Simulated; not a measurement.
# LaOF: elastic constants, part 4 of 4

Aim: for LaOF, find the equilibrium cell, tighten the relaxation for response calculations and compute the elastic constants.

DFT PBEsol, scalar-relativistic, plane waves, PAW.

**6. Strained cells: the elastic tensor**

File input.yaml:

```yaml
crystal:
  lattice:
    - [2.0067029904, 1.1585705117, 6.6889407566]
    - [-2.0067029904, 1.1585705117, 6.6889407566]
    - [0.0, -2.3171410233, 6.6889407566]
  atoms:
    - { symbol: La, position: [0.2582444444, 0.2582444444, 0.2582444444] }
    - { symbol: La, position: [0.7417555556, 0.7417555556, 0.7417555556] }
    - { symbol: O, position: [0.3768887073, 0.3768887073, 0.3768887073] }
    - { symbol: O, position: [0.6231112927, 0.6231112927, 0.6231112927] }
    - { symbol: F, position: [0.1289658691, 0.1289658691, 0.1289658691] }
    - { symbol: F, position: [0.8710341309, 0.8710341309, 0.8710341309] }
basis:
  ecutwfc: 420
kpoints:
  mp_grid: { grid: [9, 9, 9] }
hamiltonian:
  xc: pbesol
scf:
  occupations: { method: fixed }
output:
  forces: true
  stress: true
  eigenvalues: true
elastic:
  mode: relaxed_ion
  stencil: two_point
```

The run is started by

```sh
> dft run input.yaml --threads 2 --pin off --max-ram 5120MiB --backend cpu --events-out ev --progress --plain --runs-dir out
```

Log:

```text
Warning: RAYON_NUM_THREADS=2 ignored (pool sized by the plan → 2); use --threads N
Engine: dft, aarch64-unknown-linux-gnu
Pseudopotentials: kind: paw
Pseudopotential: La, paw, valence charge 11, recommended cutoff 420 eV (normal), La.paw
Pseudopotential: O, paw, valence charge 6, recommended cutoff 420 eV (normal), O.paw
Pseudopotential: F, paw, valence charge 7, recommended cutoff 420 eV (normal), F.paw
Functional definition: PBEsol
  exchange = pbesol_x
  correlation = pbesol_c
Crystal: 6 atoms, lattice volume = 93.307 Å³
Basis set: ecut = 420 eV, 1817 PW (Γ), exchange–correlation on 96×96×96 points (8 copies of the dense FFT grid, shifted against one another)
Bands: 30, of which v1, the nominal top of the filled ones, is band 24 counted from 1 (23 counted from 0)
Symmetry: 12 space group operations
Space group: R-3m (ITA 166), of the structure as read, at distance tolerance 4.5e-5 Å
k-points: 85 of 729
Non-local potential: La, projectors of the file, l = 0: 3, l = 1: 2, l = 2: 2, l = 3: 3
Non-local potential: O, projectors of the file, l = 0: 2, l = 1: 2, l = 2: 1
Non-local potential: F, projectors of the file, l = 0: 2, l = 1: 2, l = 2: 1
PAW form: soft (Blöchl's): semilocal exchange-correlation on the pseudo side does not see the compensation charge
PAW frozen core: La, regenerated for the run's functional, and the local potential with it (the file was generated under x = pbe(κ = 0.804, μ = 0.2195149727645171), c = pbe(β = 0.06672455060314922))
PAW frozen core: O, regenerated for the run's functional, and the local potential with it (the file was generated under x = pbe(κ = 0.804, μ = 0.2195149727645171), c = pbe(β = 0.06672455060314922))
PAW frozen core: F, regenerated for the run's functional, and the local potential with it (the file was generated under x = pbe(κ = 0.804, μ = 0.2195149727645171), c = pbe(β = 0.06672455060314922))
PAW one-centre angular grid: La, 590 points (default); XC on 64 Gauss nodes
PAW one-centre angular grid: O, 110 points (default); XC on 64 Gauss nodes
PAW one-centre angular grid: F, 110 points (default); XC on 64 Gauss nodes
Initial density: superposition of atomic densities (neutral atoms: chi_scale 0, normalization atom), corrected by the library's trained network
Initial wavefunctions: pseudopotential atomic-orbital guess
Functional: x = pbesol(κ = 0.804, μ = 0.12345679012345678), c = pbesol(β = 0.046)
SCF iter   1: F=—  HF=-15057.762063 eV  |F-HF|=—  |Δ(HF+E_count)|=         —  Δρ=1.58e-2  dr2=1.84e-1  ethr=1.77e-3  ⟨swp⟩=5.4  Hψ=10051  notcnv=0  defer=202
preconditioner: auto → Resta (q_TF=auto, 2.442 Å⁻¹)  ε∞=4.7  [insulator: Δε(μ)=4.041 eV  Ē_g=13.338 eV  n_scr=28 (ndim 8)  ℏωp=25.5 eV  f_vac=0.070  ε∞_Penn≈4.7]
SCF iter   2: F=—  HF=-15057.722253 eV  |F-HF|=—  |Δ(HF+E_count)|=   3.98e-2  Δρ=4.75e-3  dr2=1.42e-2  ethr=3.84e-4  ⟨swp⟩=3.4  Hψ=5479  notcnv=0  defer=314
SCF iter   3: F=—  HF=-15057.719493 eV  |F-HF|=—  |Δ(HF+E_count)|=   2.76e-3  Δρ=1.15e-3  dr2=1.04e-3  ethr=2.97e-5  ⟨swp⟩=3.5  Hψ=4495  notcnv=0  defer=323
SCF iter   4: F=—  HF=-15057.719760 eV  |F-HF|=—  |Δ(HF+E_count)|=   2.66e-4  Δρ=5.83e-4  dr2=2.75e-4  ethr=2.17e-6  ⟨swp⟩=3.2  Hψ=4778  notcnv=0  defer=334
SCF iter   5: F=—  HF=-15057.719796 eV  |F-HF|=—  |Δ(HF+E_count)|=   3.65e-5  Δρ=1.32e-4  dr2=2.40e-5  ethr=5.73e-7  ⟨swp⟩=2.0  Hψ=4452  notcnv=0  defer=331
SCF iter   6: F=—  HF=-15057.719837 eV  |F-HF|=—  |Δ(HF+E_count)|=   4.12e-5  Δρ=3.79e-5  dr2=1.42e-6  ethr=5.00e-8  ⟨swp⟩=2.0  Hψ=3858  notcnv=0  defer=336
SCF iter   7: F=—  HF=-15057.719871 eV  |F-HF|=—  |Δ(HF+E_count)|=   3.35e-5  Δρ=7.99e-6  dr2=7.60e-8  ethr=2.96e-9  ⟨swp⟩=2.0  Hψ=4273  notcnv=0  defer=176
SCF iter   8: F=—  HF=-15057.719871 eV  |F-HF|=—  |Δ(HF+E_count)|=   2.22e-7  Δρ=2.12e-6  dr2=3.45e-9  ethr=1.58e-10  ⟨swp⟩=2.1  Hψ=4232  notcnv=0  defer=177
SCF iter   9: F=—  HF=-15057.719871 eV  |F-HF|=—  |Δ(HF+E_count)|=   1.87e-8  Δρ=3.14e-7  dr2=1.46e-10  ethr=7.20e-12  ⟨swp⟩=2.2  Hψ=4394  notcnv=0  defer=177
SCF iter  10: F=—  HF=-15057.719871 eV  |F-HF|=—  |Δ(HF+E_count)|=  5.29e-10  Δρ=8.93e-8  dr2=1.66e-11  ethr=3.04e-13 (applied; sched 1.00e-12)  ⟨swp⟩=2.1  Hψ=4219  notcnv=0  defer=177
SCF iter  11: F=—  HF=-15057.719871 eV  |F-HF|=—  |Δ(HF+E_count)|=  3.27e-11  Δρ=2.97e-8  dr2=1.31e-12  ethr=3.46e-14 (applied; sched 1.00e-12)  ⟨swp⟩=2.2  Hψ=4220  notcnv=0  defer=177
SCF iter  12: F=-15057.719871 eV  HF=-15057.719871 eV  |F-HF|=1.82e-12  |Δ(HF+E_count)|=  3.64e-12  Δρ=9.66e-9  dr2=5.96e-14  ethr=1.00e-12  ⟨swp⟩=14.1  Hψ=15645  notcnv=0
SCF 1 converged in 12 iterations: F = -15057.719871 eV  dr2 = 5.96e-14
relax step   1: F+E_penalty+E_count = -15057.71987104 eV  Δ(F+E_penalty+E_count) = +0.000e0 eV  max|allowed force component| = 9.101e-4 eV/Å  Δτ_max = 0.0000 Å  (12 SCF iters, accepted)
[... from here on, the SCF cycles and remarks between the steps are left out ...]
relax step   2: F+E_penalty+E_count = -15057.71987127 eV  Δ(F+E_penalty+E_count) = -2.306e-7 eV  max|allowed force component| = 3.891e-4 eV/Å  Δτ_max = 0.0001 Å  (11 SCF iters, accepted)
relax step   3: F+E_penalty+E_count = -15057.71987125 eV  Δ(F+E_penalty+E_count) = +2.765e-8 eV  max|allowed force component| = 8.860e-4 eV/Å  Δτ_max = 0.0001 Å  (8 SCF iters, rejected (line search))
relax step   4: F+E_penalty+E_count = -15057.71987128 eV  Δ(F+E_penalty+E_count) = -7.320e-9 eV  max|allowed force component| = 1.598e-6 eV/Å  Δτ_max = 0.0000 Å  (8 SCF iters, accepted)
relax step   1: F+E_penalty+E_count = -15057.71960077 eV  Δ(F+E_penalty+E_count) = +0.000e0 eV  max|allowed force component| = 8.858e-3 eV/Å  Δτ_max = 0.0000 Å  (12 SCF iters, accepted)
relax step   2: F+E_penalty+E_count = -15057.71961760 eV  Δ(F+E_penalty+E_count) = -1.684e-5 eV  max|allowed force component| = 1.439e-3 eV/Å  Δτ_max = 0.0013 Å  (10 SCF iters, accepted)
relax step   3: F+E_penalty+E_count = -15057.71961791 eV  Δ(F+E_penalty+E_count) = -3.080e-7 eV  max|allowed force component| = 5.865e-4 eV/Å  Δτ_max = 0.0002 Å  (8 SCF iters, accepted)
relax step   4: F+E_penalty+E_count = -15057.71961790 eV  Δ(F+E_penalty+E_count) = +1.259e-8 eV  max|allowed force component| = 7.679e-4 eV/Å  Δτ_max = 0.0002 Å  (8 SCF iters, rejected (line search))
relax step   5: F+E_penalty+E_count = -15057.71961797 eV  Δ(F+E_penalty+E_count) = -6.285e-8 eV  max|allowed force component| = 2.273e-5 eV/Å  Δτ_max = 0.0001 Å  (8 SCF iters, accepted)
relax step   1: F+E_penalty+E_count = -15057.71957626 eV  Δ(F+E_penalty+E_count) = +0.000e0 eV  max|allowed force component| = 8.835e-3 eV/Å  Δτ_max = 0.0000 Å  (12 SCF iters, accepted)
relax step   2: F+E_penalty+E_count = -15057.71959266 eV  Δ(F+E_penalty+E_count) = -1.639e-5 eV  max|allowed force component| = 2.565e-4 eV/Å  Δτ_max = 0.0012 Å  (10 SCF iters, accepted)
relax step   3: F+E_penalty+E_count = -15057.71959268 eV  Δ(F+E_penalty+E_count) = -2.271e-8 eV  max|allowed force component| = 2.133e-4 eV/Å  Δτ_max = 0.0001 Å  (8 SCF iters, accepted)
relax step   4: F+E_penalty+E_count = -15057.71959268 eV  Δ(F+E_penalty+E_count) = -3.813e-9 eV  max|allowed force component| = 5.793e-5 eV/Å  Δτ_max = 0.0000 Å  (6 SCF iters, accepted)
relax step   5: F+E_penalty+E_count = -15057.71959268 eV  Δ(F+E_penalty+E_count) = -1.291e-10 eV  max|allowed force component| = 3.072e-5 eV/Å  Δτ_max = 0.0000 Å  (8 SCF iters, accepted)
relax step   1: F+E_penalty+E_count = -15057.71954881 eV  Δ(F+E_penalty+E_count) = +0.000e0 eV  max|allowed force component| = 1.778e-2 eV/Å  Δτ_max = 0.0000 Å  (12 SCF iters, accepted)
relax step   2: F+E_penalty+E_count = -15057.71958066 eV  Δ(F+E_penalty+E_count) = -3.185e-5 eV  max|allowed force component| = 5.971e-4 eV/Å  Δτ_max = 0.0015 Å  (10 SCF iters, accepted)
relax step   3: F+E_penalty+E_count = -15057.71958075 eV  Δ(F+E_penalty+E_count) = -9.161e-8 eV  max|allowed force component| = 5.293e-5 eV/Å  Δτ_max = 0.0001 Å  (8 SCF iters, accepted)
relax step   4: F+E_penalty+E_count = -15057.71958075 eV  Δ(F+E_penalty+E_count) = -7.349e-10 eV  max|allowed force component| = 2.188e-7 eV/Å  Δτ_max = 0.0000 Å  (7 SCF iters, accepted)
relax step   1: F+E_penalty+E_count = -15057.71964518 eV  Δ(F+E_penalty+E_count) = +0.000e0 eV  max|allowed force component| = 1.747e-2 eV/Å  Δτ_max = 0.0000 Å  (12 SCF iters, accepted)
relax step   2: F+E_penalty+E_count = -15057.71967628 eV  Δ(F+E_penalty+E_count) = -3.110e-5 eV  max|allowed force component| = 6.646e-4 eV/Å  Δτ_max = 0.0014 Å  (10 SCF iters, accepted)
relax step   3: F+E_penalty+E_count = -15057.71967633 eV  Δ(F+E_penalty+E_count) = -5.346e-8 eV  max|allowed force component| = 1.495e-5 eV/Å  Δτ_max = 0.0001 Å  (7 SCF iters, accepted)
relax step   1: F+E_penalty+E_count = -15057.71975340 eV  Δ(F+E_penalty+E_count) = +0.000e0 eV  max|allowed force component| = 6.298e-3 eV/Å  Δτ_max = 0.0000 Å  (11 SCF iters, accepted)
relax step   2: F+E_penalty+E_count = -15057.71976781 eV  Δ(F+E_penalty+E_count) = -1.441e-5 eV  max|allowed force component| = 2.272e-3 eV/Å  Δτ_max = 0.0016 Å  (9 SCF iters, accepted)
relax step   3: F+E_penalty+E_count = -15057.71976836 eV  Δ(F+E_penalty+E_count) = -5.491e-7 eV  max|allowed force component| = 1.364e-3 eV/Å  Δτ_max = 0.0001 Å  (8 SCF iters, accepted)
relax step   4: F+E_penalty+E_count = -15057.71976869 eV  Δ(F+E_penalty+E_count) = -3.359e-7 eV  max|allowed force component| = 1.951e-4 eV/Å  Δτ_max = 0.0002 Å  (8 SCF iters, accepted)
relax step   5: F+E_penalty+E_count = -15057.71976870 eV  Δ(F+E_penalty+E_count) = -5.086e-9 eV  max|allowed force component| = 3.681e-6 eV/Å  Δτ_max = 0.0000 Å  (7 SCF iters, accepted)
relax step   1: F+E_penalty+E_count = -15057.71976638 eV  Δ(F+E_penalty+E_count) = +0.000e0 eV  max|allowed force component| = 6.281e-3 eV/Å  Δτ_max = 0.0000 Å  (11 SCF iters, accepted)
relax step   2: F+E_penalty+E_count = -15057.71978158 eV  Δ(F+E_penalty+E_count) = -1.521e-5 eV  max|allowed force component| = 2.018e-4 eV/Å  Δτ_max = 0.0014 Å  (9 SCF iters, accepted)
relax step   3: F+E_penalty+E_count = -15057.71978159 eV  Δ(F+E_penalty+E_count) = -7.782e-9 eV  max|allowed force component| = 5.801e-5 eV/Å  Δτ_max = 0.0000 Å  (8 SCF iters, accepted)
relax step   4: F+E_penalty+E_count = -15057.71978159 eV  Δ(F+E_penalty+E_count) = +2.292e-10 eV  max|allowed force component| = 8.900e-5 eV/Å  Δτ_max = 0.0000 Å  (7 SCF iters, rejected (line search))
relax step   5: F+E_penalty+E_count = -15057.71978159 eV  Δ(F+E_penalty+E_count) = -1.473e-10 eV  max|allowed force component| = 1.190e-6 eV/Å  Δτ_max = 0.0000 Å  (7 SCF iters, accepted)
iter 1 solved again at ethr=3.47e-12 eV; its pass at ethr=3.10e-3 eV (dr2=1.67e-9 eV) is discarded
SCF iter   1: F=—  HF=-15057.719773 eV  |F-HF|=—  |Δ(HF+E_count)|=         —  Δρ=2.57e-6  dr2=1.71e-9  ethr=3.47e-12  ⟨swp⟩=2.0  Hψ=25159  notcnv=0  defer=289
SCF iter   2: F=—  HF=-15057.719782 eV  |F-HF|=—  |Δ(HF+E_count)|=   8.45e-6  Δρ=1.22e-6  dr2=4.57e-10  ethr=3.47e-12  ⟨swp⟩=3.0  Hψ=15191  notcnv=0  defer=289
SCF iter   3: F=—  HF=-15057.719782 eV  |F-HF|=—  |Δ(HF+E_count)|=  3.37e-10  Δρ=7.92e-7  dr2=1.53e-10  ethr=9.52e-13 (applied; sched 1.00e-12)  ⟨swp⟩=2.0  Hψ=7096  notcnv=0  defer=289
SCF iter   4: F=—  HF=-15057.719782 eV  |F-HF|=—  |Δ(HF+E_count)|=  1.47e-10  Δρ=6.12e-7  dr2=9.34e-11  ethr=3.19e-13 (applied; sched 1.00e-12)  ⟨swp⟩=1.0  Hψ=5866  notcnv=0  defer=289
SCF iter   5: F=—  HF=-15057.719782 eV  |F-HF|=—  |Δ(HF+E_count)|=  1.16e-10  Δρ=3.89e-7  dr2=3.90e-11  ethr=1.95e-13 (applied; sched 1.00e-12)  ⟨swp⟩=1.0  Hψ=5866  notcnv=0  defer=289
SCF iter   6: F=—  HF=-15057.719782 eV  |F-HF|=—  |Δ(HF+E_count)|=  3.09e-11  Δρ=3.23e-7  dr2=2.70e-11  ethr=8.12e-14 (applied; sched 1.00e-12)  ⟨swp⟩=1.0  Hψ=5866  notcnv=0  defer=289
SCF iter   7: F=—  HF=-15057.719782 eV  |F-HF|=—  |Δ(HF+E_count)|=  1.09e-11  Δρ=2.82e-7  dr2=2.05e-11  ethr=5.63e-14 (applied; sched 1.00e-12)  ⟨swp⟩=1.0  Hψ=5866  notcnv=0  defer=289
SCF iter   8: F=—  HF=-15057.719782 eV  |F-HF|=—  |Δ(HF+E_count)|=  3.09e-11  Δρ=1.74e-7  dr2=7.96e-12  ethr=4.27e-14 (applied; sched 1.00e-12)  ⟨swp⟩=1.0  Hψ=5866  notcnv=0  defer=289
SCF iter   9: F=—  HF=-15057.719782 eV  |F-HF|=—  |Δ(HF+E_count)|=  1.82e-12  Δρ=2.00e-7  dr2=1.04e-11  ethr=1.66e-14 (applied; sched 1.00e-12)  ⟨swp⟩=1.0  Hψ=5866  notcnv=0  defer=289
SCF iter  10: F=-15057.719782 eV  HF=-15057.719782 eV  |F-HF|=3.64e-12  |Δ(HF+E_count)|=  1.82e-11  Δρ=1.59e-9  dr2=2.09e-15  ethr=1.00e-12  ⟨swp⟩=3.5  Hψ=27603  notcnv=0
SCF 38 converged in 10 iterations: F = -15057.719782 eV  dr2 = 2.09e-15
SCF converged after 10 iterations
Free energy (F): -15057.719871 eV
Harris-Foulkes:  -15057.719871 eV  (|F-HF|=7.28e-12)
Internal energy: -15057.719871 eV  (E = F + TS)
E sigma→0 (E₀):  -15057.719871 eV
Fermi energy:    8.475922 eV
--- Per-component energies (eV) ---
  E_band       = -77.875538
  E_kinetic    = 1149.523222
  E_local      = -2401.958439  (includes V_loc(G=0)·N_el)
  E_nonlocal   = 439.943935
  E_hartree    = 878.859884
  E_xc         = -582.744533
  E_vxc        = -688.290803  (∫ρ·V_xc dr)
  E_paw        = -11350.672117  (= ΣΔE_a)
  E_vpaw       = -334.822086  (= ΣTr[D̂ρ^β])
  E_aug_tail   = 0.008865  (compensation charges beyond the density's cutoff)
  E_ewald      = -3191.175168
  E_core_change = 0.494480  (= ΣΔE_core)
  E_smearing   = -0.000000  (= −TS)
  E_closure    = 0.000000  (closes the sum)
  Σ components = -15057.719871   (vs F -15057.719871, Δ=0.00e0)
--- Forces (eV/Å), atoms counted from 1 ---
  atom   1  La     0.00000000     0.00000000    -0.00000027
  atom   2  La     0.00000000    -0.00000000     0.00000027
  atom   3  O      0.00000000    -0.00000000     0.00000044
  atom   4  O      0.00000000     0.00000000    -0.00000044
  atom   5  F      0.00000000     0.00000000    -0.00000163
  atom   6  F      0.00000000    -0.00000000     0.00000163
  max |Σ_I F_I| component: 0.00e0 eV/Å
--- Stress (GPa, compression-positive) ---
       -0.004466       0.000000       0.000000
        0.000000      -0.004466       0.000000
        0.000000       0.000000       0.002072
  P = ⅓ Tr σ = -0.0023 GPa (-0.023 kbar)
--- Band table (eV; the first three rows and the last of 85) ---
  k-point 0: bands = ["-21.2580", "-21.0504", "-13.6729", "-13.2771", "-7.9636", "-6.8785", "-4.7912", "-4.7912", "-4.5669", "-4.5669", "-4.5360", "-3.6177", "3.9060", "4.0621", "4.0621", "4.7339", "4.7339", "5.1354", "7.0787", "7.0849", "7.0849", "7.2332", "7.2332", "7.9830", "13.0600", "13.7695", "13.7935", "13.7935", "13.9240", "13.9240"]
[... 3 lines left out ...]
--- Elastic constants: 3 strain directions × 2 members + reference (group order 12) ---
  dense FFT box of the reference and of every strained cell: 48×48×48
  strains applied: 11, 33, 23; error gains: componentwise 1.00 (the most a stress slope's error grows in a printed constant), spectral 1.41 (1 for all six strains in a standard setting)
  reference relaxed by the batch: 4 steps; max|allowed force component| 9.10e-4 eV/Å at the deck's positions, 1.60e-6 at the last accepted step, 1.63e-6 by the solve of record
  largest displacement 1.5e-4 Å; the constants are those of the deck's cell at these positions:
  atoms:
    - { symbol: La, position: [0.25824090989911364, 0.25824090989911364, 0.25824090989911364] }
    - { symbol: La, position: [0.7417590901008865, 0.7417590901008865, 0.7417590901008864] }
    - { symbol: O, position: [0.37689595226994155, 0.37689595226994155, 0.37689595226994155] }
    - { symbol: O, position: [0.6231040477300586, 0.6231040477300586, 0.6231040477300586] }
    - { symbol: F, position: [0.12897262382886673, 0.12897262382886673, 0.12897262382886673] }
    - { symbol: F, position: [0.8710273761711335, 0.8710273761711335, 0.8710273761711333] }
  C = ∂σ_k/∂η_j (tension-positive GPa; Voigt order 11 22 33 23 13 12):
       194.055     87.904     82.753      7.733      0.000      0.000
        87.904    194.055     82.753     -7.733      0.000      0.000
        82.819     82.819    177.984     -0.000      0.000      0.000
         7.729     -7.729     -0.000     56.072      0.000      0.000
         0.000      0.000      0.000      0.000     56.072      7.729
         0.000      0.000      0.000      0.000      7.733     53.076
  reference stress σ⁰ (GPa):      0.004      0.004     -0.002     -0.000     -0.000     -0.000
  C* (energy form; C + prestress term) asymmetry max|C*_kj − C*_jk| = 5.916e-2 GPa — a small one proves nothing (zero by symmetry where the batch's group is 432, −43m or m−3m); a large one is finite-difference/SCF noise where every solve meets its electron count
  moduli (Voigt/Reuss/Hill, GPa): K = 119.23/118.90/119.06   G = 53.88/52.93/53.41   E = 139.38   ν = 0.305
  mechanically stable: yes (min eigenvalue of sym C = 46.70 GPa)
  strain η (Voigt 11):  stress-route row diagonal C_11 = 194.06 GPa, energy-path curvature d²(F+E_count+ΔE)/dδ²/Ω₀ = 194.04 GPa
         δ    σ_11 (GPa)             F (eV)   n_scf  n_hpsi   n_pw
    -2.000e-3      -0.3860      -15057.7196180      10  115515   1841   relax 5 steps, max|allowed force component| 2.27e-5 eV/Å
     2.000e-3       0.3902      -15057.7195927      10  115524   1846   relax 5 steps, max|allowed force component| 3.07e-5 eV/Å
  strain η (Voigt 33):  stress-route row diagonal C_33 = 177.98 GPa, energy-path curvature d²(F+E_count+ΔE)/dδ²/Ω₀ = 178.29 GPa
         δ    σ_33 (GPa)             F (eV)   n_scf  n_hpsi   n_pw
    -2.000e-3      -0.3616      -15057.7195807      10   48006   1838   relax 4 steps, max|allowed force component| 2.19e-7 eV/Å
     2.000e-3       0.3504      -15057.7196763      10   47900   1849   relax 3 steps, max|allowed force component| 1.50e-5 eV/Å
  strain η (Voigt 23):  stress-route row diagonal C_44 = 56.07 GPa, energy-path curvature d²(F+E_count+ΔE)/dδ²/Ω₀ = 56.20 GPa
         δ    σ_23 (GPa)             F (eV)   n_scf  n_hpsi   n_pw
    -2.000e-3      -0.1121      -15057.7197687      10  115483   1844   relax 5 steps, max|allowed force component| 3.68e-6 eV/Å
     2.000e-3       0.1121      -15057.7197816      10  115539   1842   relax 5 steps, max|allowed force component| 1.19e-6 eV/Å
```

Wall time 8.1 min (2 threads of an Arm CPU, shared host); peak memory 0.84 GiB.

What follows for a polycrystal (Hill averages; density 6.190 g/cm³):

| quantity | value |
| --- | --- |
| bulk modulus B | 119.1 GPa |
| shear modulus G | 53.4 GPa |
| B/G | 2.23 |
| universal anisotropy index | 0.09 |
| sound speeds v_l, v_t | 5544, 2937 m/s |
| Debye temperature Θ | 392 K |

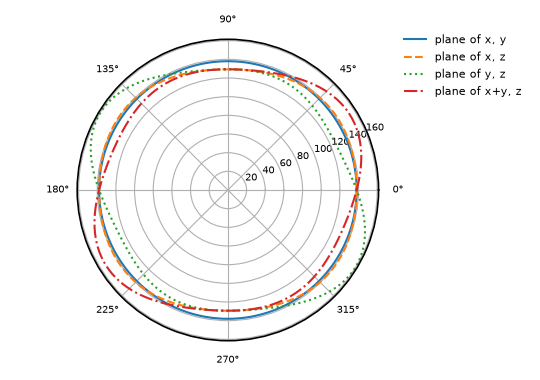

Young's modulus (GPa, as the radius) by direction in planes through the Cartesian axes; the angle runs from the first direction named to the second, and planes that repeat another are left out.

**7. Summary of results**

This closing draws on all 4 parts. Changes of volume or cell count from the first structure of part 1.

| quantity | value |
| --- | --- |
| relaxed cell (conventional) | a = 4.013 Å, b = 4.013 Å, c = 20.067 Å, α = 90.00°, β = 90.00°, γ = 120.00° |
| space group (0.01 Å) | R-3m (No. 166) |
| volume | 15.55 Å³/atom |
| C11, C12, C44 (relaxed-ion) | 194, 88, 56 GPa |
| C33, C13, C66 (relaxed-ion) | 178, 83, 53 GPa |
| B, G, E (Hill) (relaxed-ion) | 119, 53, 139 GPa |
| Poisson ratio (relaxed-ion) | 0.30 |
| Debye temperature | 392 K |

In words: The cell shrank by 2.6 % in volume on relaxing. The start is a reported cell, which holds thermal expansion that this zero-temperature run lacks. The tensor is positive definite (least eigenvalue 47 GPa), so the crystal resists every homogeneous strain. B/G = 2.23 lies over 1.75, which by Pugh's rule of thumb suggests ductile behaviour (a rule drawn from metals; insulators like this are brittle in practice); Young's modulus ranges from about 125 to 160 GPa with direction. These runs have no spin-orbit coupling; with La it would split and shift bands.
